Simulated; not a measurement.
## Single-point calculation of CH$_{3}$NaOSi

CH$_{3}$NaOSi, computed with RKS wB97M-V/def2-TZVPP.

The geometry comes from this level: PBE0-D4/def2-TZVP.

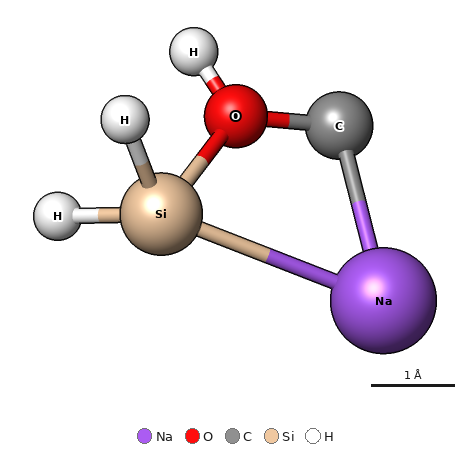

The input geometry (ball-and-stick view, seen at a tilt). Sticks mark near contacts.

Input file
```yaml
crystal:
  periodic: [false, false, false]
  atoms:
    - {symbol: Na, position_ang: [-1.048540, -1.192057, 2.147174]}
    - {symbol: O, position_ang: [0.663782, -0.431558, -0.126970]}
    - {symbol: C, position_ang: [0.967505, -1.461317, 0.705132]}
    - {symbol: Si, position_ang: [-0.868632, 0.749726, -0.065766]}
    - {symbol: H, position_ang: [1.302222, -0.264249, -0.852442]}
    - {symbol: H, position_ang: [-1.145707, 0.575815, -1.548682]}
    - {symbol: H, position_ang: [-0.003282, 1.988756, -0.214049]}
basis:
  gaussian: {orbitals: def2-TZVPP}
hamiltonian: {xc: {name: wB97M-V}}
```

Hardware: 2 threads of Arm Neoverse V1, 23 GiB of memory available, shared host.

Launched with:
```bash
dft run in.yaml --threads 2 --pin off --events-out ev --progress --plain --max-ram 4352MiB
```

The program's output
```
Functional definition: wB97M-V
  name "wB97M-V"
  cite "Mardirossian & Head-Gordon, J. Chem. Phys. 144, 214110 (2016) doi:10.1063/1.4952647"
  cite "Becke, J. Chem. Phys. 107, 8554 (1997) doi:10.1063/1.475007"
  cite "Vydrov & Van Voorhis, J. Chem. Phys. 133, 244103 (2010) doi:10.1063/1.3521275"
  # Of w^i u^j: cxij and so on, Table III.
  parameter omega = 0.3/bohr
  parameter cx = 0.15
  parameter cx01 = 1.007
  parameter cx10 = 0.259
  parameter css00 = 0.443
  parameter css04 = -1.437
  parameter css10 = -4.535
  parameter css20 = -3.390
  parameter css43 = 4.278
  parameter cos00 = 1.000
  parameter cos10 = 1.358
  parameter cos20 = 2.924
  parameter cos21 = -8.812
  parameter cos60 = -1.390
  parameter cos61 = 9.142
  parameter b = 6.0
  parameter c = 0.01
  gx(w, u) = 1 - cx + cx01*u + cx10*w
  gss(w, u) = css00 + css04*u^4 + css10*w + css20*w^2 + css43*w^4*u^3
  gos(w, u) = cos00 + cos10*w + (cos20 + cos21*u)*w^2 + (cos60 + cos61*u)*w^6
  exchange = spin_sum(e_x_unif_sr(omega)*gx(b97_w, b97_u_x)) + cx*exact_x_sr(omega) + exact_x_lr(omega)
  correlation = spin_sum(e_c_pw_mod_same_spin*gss(b97_w, b97_u_same))
      + integral(e_c_pw_mod_opposite_spin*gos(b97_w_opposite, b97_u_opposite)) + vv10(b, c)
1076 factors; their error is unknown
307 factors; integrals over basis functions are off by at most 1.9e-5 eV
mean field evaluation 1: about -15418.6161 eV, gradient 3.2e1 eV
mean field evaluation 2: about -15419.1211 eV, gradient 3.1e1 eV
mean field evaluation 4: about -15420.9115 eV, gradient 2.0e0 eV
mean field evaluation 8: about -15420.9272 eV, gradient 4.6e-2 eV
mean field evaluation 16: about -15420.9451 eV, gradient 5.8e-4 eV
mean field -15420.94511743 eV, -566.7092803737 hartree, gradient 4.1e-5 eV, S^2 0.000000; 0 other end points of the search recorded, 0 dependent functions left out
reference -15420.94517673 eV, -566.7092825528 hartree; 21, 21 occupied and 157, 157 virtual orbitals, 1076 factors
Total energy: -15420.94517673 eV, -566.7092825528 hartree
```

Results in brief

```json
{"quantity": "outcome", "value": "converged"}
{"quantity": "total energy", "value": "−15420.9452 eV"}
{"quantity": "SCF solution under orbital rotations", "value": "stable"}
{"quantity": "wall time", "value": "14 s (CPU time 27 s)"}
{"quantity": "peak memory", "value": "0.42 GiB"}
```
